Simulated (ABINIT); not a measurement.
# Mo: phonon dispersion

Mo in the cubic space group Im3̄m, with a = 3.161 Å. The phonons were computed with PBE in ABINIT by linear response on a 4 × 4 × 4 mesh of wavevectors (a plane-wave cutoff of 980 eV and 12 × 12 × 12 k-points), at the computed lattice constants. The density of states is smoothed a little.

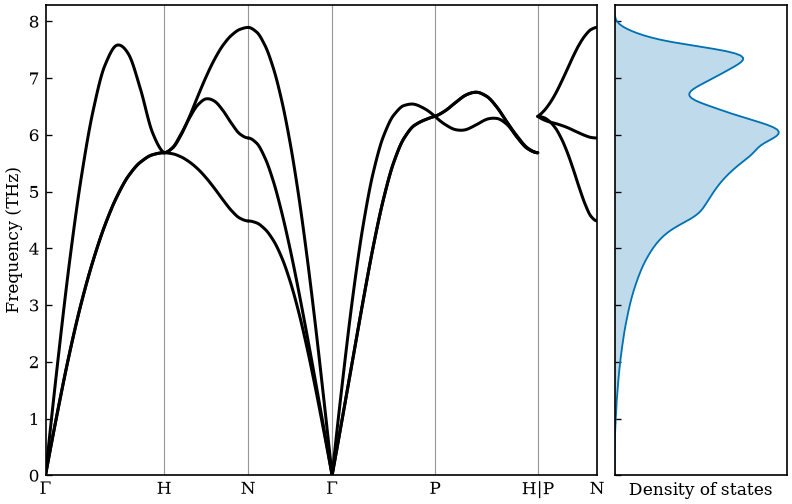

The top of the dispersion is 7.89 THz, reached at N. The slopes of the acoustic branches next to Γ give speeds of sound towards H of 3.5 km/s for the two transverse waves and 6.1 km/s for the longitudinal one. Along Γ–H, for example, the two lowest branches coincide: they are the transverse acoustic pair, which reaches 5.68 THz at H. At 300 K the thermal energy kT corresponds to 6.25 THz; the harmonic heat capacity then reaches 93 % of the classical 3R per mole of atoms.

| point | frequencies (THz) |
| --- | --- |
| Γ | 0.00 (3×) |
| H | 5.68 (3×) |
| N | 4.48, 5.94, 7.89 |
| P | 6.33 (3×) |

Wall times in the study that this comes from, which may hold more runs than are used here (ABINIT, PBE, Mo, 1 atom, k-mesh 12×12×12, cutoff 36 Ha), on shared hosts:

| run | q-mesh | hardware | wall time |
| --- | --- | --- | --- |
| single point | – | 8 MPI ranks of Arm Neoverse V2 | 5.1 s |
| phonons by linear response | 4×4×4 | 8 MPI ranks of Arm Neoverse V2 | 13 min |
| phonon dispersion | 4×4×4 | 1 thread of Arm Neoverse V2 | 0.53 s |

Each time is that of one step. Some steps read the files of earlier runs, which need not all be listed here.
